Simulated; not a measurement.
Geometry relaxation of CH3Cl3STi

- system: CH3Cl3STi, SMILES C[S][Ti]([Cl])([Cl])[Cl]
- method: RKS PBE0-D4/def2-TZVP

The geometry: PBE-D4/def2-SVP start.

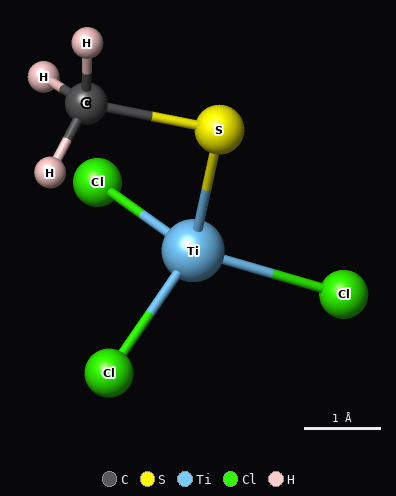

*The starting structure (ball-and-stick view, seen at a tilt). Sticks mark near contacts.*

## Key numbers

```csv
quantity,value
outcome,converged
total energy,−72590.5911 eV
mean-field energy,−72590.2679 eV
dispersion energy,−0.3232 eV
SCF solution under orbital rotations,stable
largest force (length of the vector) at the end,0.001 eV/Å
dipole moment,2.25 D
hardware,"8 threads of Arm Neoverse V2, 23 GiB of memory available, shared host"
wall time,28 s (CPU time 3.3 min)
peak memory,1.1 GiB
```

## Input file
```yaml
crystal:
  periodic: [false, false, false]
  atoms:
    - {symbol: C, position_ang: [0.077954, -1.396183, 0.786901]}
    - {symbol: S, position_ang: [1.323814, -0.476667, -0.209830]}
    - {symbol: Ti, position_ang: [0.065889, 1.296490, -0.784184]}
    - {symbol: Cl, position_ang: [-1.677842, 0.511514, -1.855143]}
    - {symbol: Cl, position_ang: [1.361867, 2.552242, -1.999010]}
    - {symbol: Cl, position_ang: [-0.592017, 2.233609, 1.084823]}
    - {symbol: H, position_ang: [-0.255027, -0.782876, 1.646229]}
    - {symbol: H, position_ang: [-0.790488, -1.670133, 0.157374]}
    - {symbol: H, position_ang: [0.574351, -2.314195, 1.155839]}
basis:
  gaussian: {orbitals: def2-TZVP}
hamiltonian: {xc: pbe0, dispersion: d4}
relax: {f_tol: 0.005, max_steps: 150}
```

Launch command:
```bash
dft run in.yaml --threads 8 --pin off --events-out ev --progress --plain --max-ram 18278MiB
```

## The program's output
```
Functional definition: PBE0
  name "PBE0"
  cite "Adamo & Barone, J. Chem. Phys. 110, 6158 (1999) doi:10.1063/1.478522"
  cite "Perdew, Burke & Ernzerhof, Phys. Rev. Lett. 77, 3865 (1996) doi:10.1103/PhysRevLett.77.3865"
  parent pbe
  parameter a = 0.25
  parameter kappa = 0.804
  parameter beta = 0.06672455060314922
  exchange = (1 - a)*pbe_x(kappa = kappa, mu = beta*pi^2/3) + a*exact_x
  correlation = pbe_c(beta = beta)
1853 factors; their error is unknown
mean field evaluation 1: about -72586.0664 eV, gradient 4.1e1 eV
mean field evaluation 2: about -72579.8148 eV, gradient 6.9e1 eV
mean field evaluation 4: about -72589.6899 eV, gradient 1.2e1 eV
mean field evaluation 8: about -72589.9947 eV, gradient 8.0e-2 eV
mean field evaluation 16: about -72590.2419 eV, gradient 2.7e-4 eV
mean field -72590.24189445 eV, -2667.6421861880 hartree, gradient 1.3e-5 eV, S^2 0.000000; 0 other end points of the search recorded, 0 dependent functions left out
the calculation of the forces begins
reference -72590.24193100 eV, -2667.6421875309 hartree; 49, 49 occupied and 193, 193 virtual orbitals, 1853 factors
relax step   1: F+E_penalty+E_count = -72590.56480408 eV  Δ(F+E_penalty+E_count) = +0.000e0 eV  max|allowed force component| = 4.827e-1 eV/Å  Δτ_max = 0.0000 Å  (34 SCF iters, accepted)
these checks for a lower state are left out or cut short: starts, cluster_reference, orbital_swaps, neighbouring_geometries, increment
1853 factors; their error is unknown
mean field -72590.26388723 eV, -2667.6429944076 hartree, gradient 2.6e-5 eV, S^2 0.000000; 0 other end points of the search recorded, 0 dependent functions left out
the calculation of the forces begins
reference -72590.26392365 eV, -2667.6429957459 hartree; 49, 49 occupied and 193, 193 virtual orbitals, 1853 factors
relax step   2: F+E_penalty+E_count = -72590.58824046 eV  Δ(F+E_penalty+E_count) = -2.344e-2 eV  max|allowed force component| = 1.338e-1 eV/Å  Δτ_max = 0.0224 Å  (37 SCF iters, accepted)
these checks for a lower state are left out or cut short: starts, cluster_reference, orbital_swaps, neighbouring_geometries, increment
1853 factors; their error is unknown
mean field evaluation 32: about -72590.2671 eV, gradient 1.6e-3 eV
mean field -72590.26713859 eV, -2667.6431138931 hartree, gradient 2.4e-5 eV, S^2 0.000000; 0 other end points of the search recorded, 0 dependent functions left out
the calculation of the forces begins
reference -72590.26717504 eV, -2667.6431152325 hartree; 49, 49 occupied and 193, 193 virtual orbitals, 1853 factors
relax step   3: F+E_penalty+E_count = -72590.59077846 eV  Δ(F+E_penalty+E_count) = -2.538e-3 eV  max|allowed force component| = 5.217e-2 eV/Å  Δτ_max = 0.0189 Å  (38 SCF iters, accepted)
these checks for a lower state are left out or cut short: starts, cluster_reference, orbital_swaps, neighbouring_geometries, increment
1853 factors; their error is unknown
mean field -72590.26761515 eV, -2667.6431314061 hartree, gradient 2.1e-5 eV, S^2 0.000000; 0 other end points of the search recorded, 0 dependent functions left out
the calculation of the forces begins
reference -72590.26765161 eV, -2667.6431327462 hartree; 49, 49 occupied and 193, 193 virtual orbitals, 1853 factors
relax step   4: F+E_penalty+E_count = -72590.59100882 eV  Δ(F+E_penalty+E_count) = -2.304e-4 eV  max|allowed force component| = 1.998e-2 eV/Å  Δτ_max = 0.0086 Å  (38 SCF iters, accepted)
these checks for a lower state are left out or cut short: starts, cluster_reference, orbital_swaps, neighbouring_geometries, increment
1853 factors; their error is unknown
mean field -72590.26777708 eV, -2667.6431373568 hartree, gradient 1.9e-5 eV, S^2 0.000000; 0 other end points of the search recorded, 0 dependent functions left out
the calculation of the forces begins
reference -72590.26781355 eV, -2667.6431386974 hartree; 49, 49 occupied and 193, 193 virtual orbitals, 1853 factors
relax step   5: F+E_penalty+E_count = -72590.59101654 eV  Δ(F+E_penalty+E_count) = -7.714e-6 eV  max|allowed force component| = 1.047e-2 eV/Å  Δτ_max = 0.0058 Å  (39 SCF iters, accepted)
these checks for a lower state are left out or cut short: starts, cluster_reference, orbital_swaps, neighbouring_geometries, increment
1853 factors; their error is unknown
mean field -72590.26784398 eV, -2667.6431398155 hartree, gradient 8.7e-6 eV, S^2 0.000000; 0 other end points of the search recorded, 0 dependent functions left out
the calculation of the forces begins
reference -72590.26788046 eV, -2667.6431411561 hartree; 49, 49 occupied and 193, 193 virtual orbitals, 1853 factors
relax step   6: F+E_penalty+E_count = -72590.59104493 eV  Δ(F+E_penalty+E_count) = -2.839e-5 eV  max|allowed force component| = 6.678e-4 eV/Å  Δτ_max = 0.0016 Å  (29 SCF iters, accepted)
1853 factors; their error is unknown
mean field evaluation 64: about -72590.0173 eV, gradient 2.8e-1 eV
```

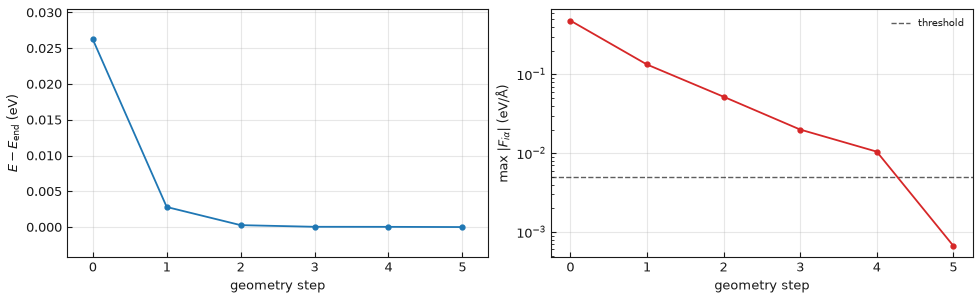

*Progress of the relaxation, step by step (the first geometry is step 0 here and step 1 in the log).*

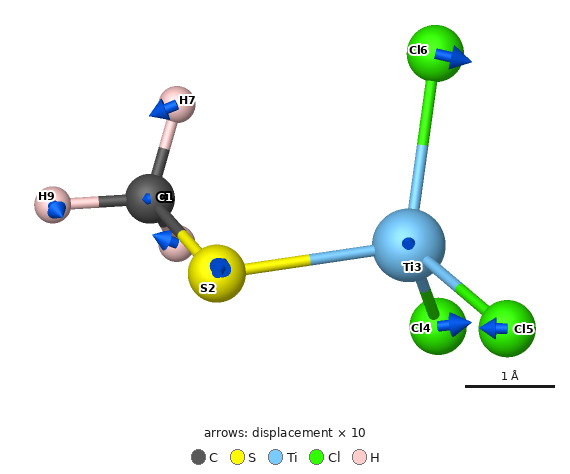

*The starting structure with the displacements as blue arrows, magnified 10 times (ball-and-stick view, seen at a tilt). The two geometries are laid on each other by the best rigid fit.*

The atom that moves furthest after the best rigid fit is Cl6 (0.043 Å). By element the largest moves are Cl 0.043 Å, H 0.035 Å, S 0.033 Å, Ti 0.012 Å, C 0.009 Å. Distances before and after: C1–S2 1.842 → 1.820 Å, C1–H7 1.107 → 1.089 Å, S2–Ti3 2.249 → 2.233 Å, Ti3–Cl4 2.192 → 2.182 Å. The energy falls by 0.026 eV in 5 geometry steps. The largest force component goes from 0.48 to 0.00067 eV/Å. (Atoms are counted from 1 in the order of the input.)

```
mean field -72590.26784398 eV, -2667.6431398155 hartree, gradient 1.0e-5 eV, S^2 0.000000; 1 other end points of the search recorded, 0 dependent functions left out
the calculation of the forces begins
reference -72590.26788046 eV, -2667.6431411561 hartree; 49, 49 occupied and 193, 193 virtual orbitals, 1853 factors
Total energy: -72590.59108141 eV, -2667.6550185720 hartree
Atom 0 at     0.082486    -1.403722     0.789636 Å, force     0.000296     0.000668    -0.000632 eV/Å
Atom 1 at     1.293175    -0.472131    -0.199849 Å, force     0.000243    -0.000184     0.000092 eV/Å
Atom 2 at     0.055703     1.294096    -0.778849 Å, force     0.000334    -0.000111    -0.000104 eV/Å
Atom 3 at    -1.683620     0.549381    -1.865352 Å, force    -0.000280    -0.000037    -0.000181 eV/Å
Atom 4 at     1.370260     2.524265    -1.985847 Å, force    -0.000167    -0.000424     0.000284 eV/Å
Atom 5 at    -0.603776     2.266391     1.059732 Å, force    -0.000201     0.000239     0.000278 eV/Å
Atom 6 at    -0.244045    -0.815920     1.646453 Å, force     0.000115    -0.000191     0.000239 eV/Å
Atom 7 at    -0.772959    -1.686737     0.177792 Å, force    -0.000040    -0.000231     0.000100 eV/Å
Atom 8 at     0.591278    -2.301822     1.139282 Å, force    -0.000299     0.000271    -0.000076 eV/Å
Dipole moment:    -0.029530    -0.398479     0.243705 e Å
```

## Trajectory as extended XYZ (Å, eV, eV/Å), 6 frames, from step=1 to step=6
```
9
Properties=species:S:1:pos:R:3:forces:R:3 step=1 energy=-72590.56480
C     0.0780   -1.3962    0.7869   -0.1656  -0.0803   0.1063
S     1.3238   -0.4767   -0.2098   -0.4017  -0.0040   0.1491
Ti    0.0659    1.2965   -0.7842    0.0352  -0.1599   0.0807
Cl   -1.6778    0.5115   -1.8551    0.1361   0.0921   0.0729
Cl    1.3619    2.5522   -1.9990   -0.0930  -0.0867   0.0857
Cl   -0.5920    2.2336    1.0848    0.0475  -0.0463  -0.1670
H    -0.2550   -0.7829    1.6462    0.1956  -0.3292  -0.4461
H    -0.7905   -1.6701    0.1574    0.4745   0.1316   0.3240
H     0.5744   -2.3142    1.1558   -0.2285   0.4827  -0.2057
9
Properties=species:S:1:pos:R:3:forces:R:3 step=2 energy=-72590.58824
C     0.0769   -1.3937    0.7858    0.0185   0.0100  -0.0136
S     1.3117   -0.4751   -0.2064   -0.1295  -0.0883   0.0998
Ti    0.0634    1.2854   -0.7767   -0.0001  -0.0111   0.0071
Cl   -1.6743    0.5238   -1.8542   -0.0073   0.0098  -0.0090
Cl    1.3573    2.5342   -1.9865    0.0044   0.0000  -0.0017
Cl   -0.5935    2.2396    1.0724   -0.0041   0.0148  -0.0016
H    -0.2501   -0.7925    1.6392    0.0553  -0.0960  -0.1244
H    -0.7804   -1.6699    0.1650    0.1338   0.0339   0.0934
H     0.5774   -2.2981    1.1445   -0.0711   0.1269  -0.0502
9
Properties=species:S:1:pos:R:3:forces:R:3 step=3 energy=-72590.59078
C     0.0796   -1.4004    0.7886    0.0522   0.0421  -0.0437
S     1.3005   -0.4756   -0.2015   -0.0317  -0.0284   0.0286
Ti    0.0597    1.2887   -0.7771   -0.0080   0.0101  -0.0029
Cl   -1.6787    0.5395   -1.8626   -0.0004   0.0033   0.0026
Cl    1.3613    2.5306   -1.9860    0.0045  -0.0057   0.0016
Cl   -0.5974    2.2566    1.0650   -0.0025   0.0001  -0.0035
H    -0.2462   -0.8068    1.6410   -0.0065   0.0036   0.0167
H    -0.7738   -1.6798    0.1733   -0.0146  -0.0096  -0.0058
H     0.5835   -2.2989    1.1423    0.0070  -0.0155   0.0064
9
Properties=species:S:1:pos:R:3:forces:R:3 step=4 energy=-72590.59101
C     0.0815   -1.4021    0.7889    0.0200   0.0152  -0.0162
S     1.2961   -0.4739   -0.2006   -0.0070  -0.0035   0.0050
Ti    0.0572    1.2917   -0.7779   -0.0036   0.0037  -0.0009
Cl   -1.6829    0.5464   -1.8631    0.0011   0.0000  -0.0007
Cl    1.3679    2.5252   -1.9854    0.0012  -0.0008   0.0000
Cl   -0.6027    2.2623    1.0616    0.0013   0.0003  -0.0004
H    -0.2448   -0.8117    1.6435   -0.0055   0.0011   0.0096
H    -0.7726   -1.6841    0.1754   -0.0097  -0.0057  -0.0016
H     0.5887   -2.2999    1.1406    0.0020  -0.0103   0.0052
9
Properties=species:S:1:pos:R:3:forces:R:3 step=5 energy=-72590.59102
C     0.0827   -1.4033    0.7892   -0.0105  -0.0054   0.0070
S     1.2930   -0.4712   -0.2001    0.0001  -0.0091   0.0047
Ti    0.0559    1.2948   -0.7793   -0.0021  -0.0018   0.0022
Cl   -1.6829    0.5484   -1.8652   -0.0026   0.0012  -0.0012
Cl    1.3701    2.5251   -1.9865    0.0012   0.0009  -0.0008
Cl   -0.6026    2.2655    1.0604   -0.0021   0.0028   0.0005
H    -0.2452   -0.8167    1.6463    0.0055   0.0083   0.0003
H    -0.7732   -1.6873    0.1786    0.0019   0.0028  -0.0095
H     0.5906   -2.3015    1.1397    0.0087   0.0003  -0.0032
9
Properties=species:S:1:pos:R:3:forces:R:3 step=6 energy=-72590.59104
C     0.0825   -1.4037    0.7896    0.0003   0.0007  -0.0006
S     1.2932   -0.4721   -0.1998    0.0002  -0.0002   0.0001
Ti    0.0557    1.2941   -0.7788    0.0003  -0.0001  -0.0001
Cl   -1.6836    0.5494   -1.8654   -0.0003   0.0000  -0.0002
Cl    1.3703    2.5243   -1.9858   -0.0002  -0.0004   0.0003
Cl   -0.6038    2.2664    1.0597   -0.0002   0.0002   0.0003
H    -0.2440   -0.8159    1.6465    0.0001  -0.0002   0.0002
H    -0.7730   -1.6867    0.1778    0.0000  -0.0002   0.0001
H     0.5913   -2.3018    1.1393   -0.0003   0.0003  -0.0001
```
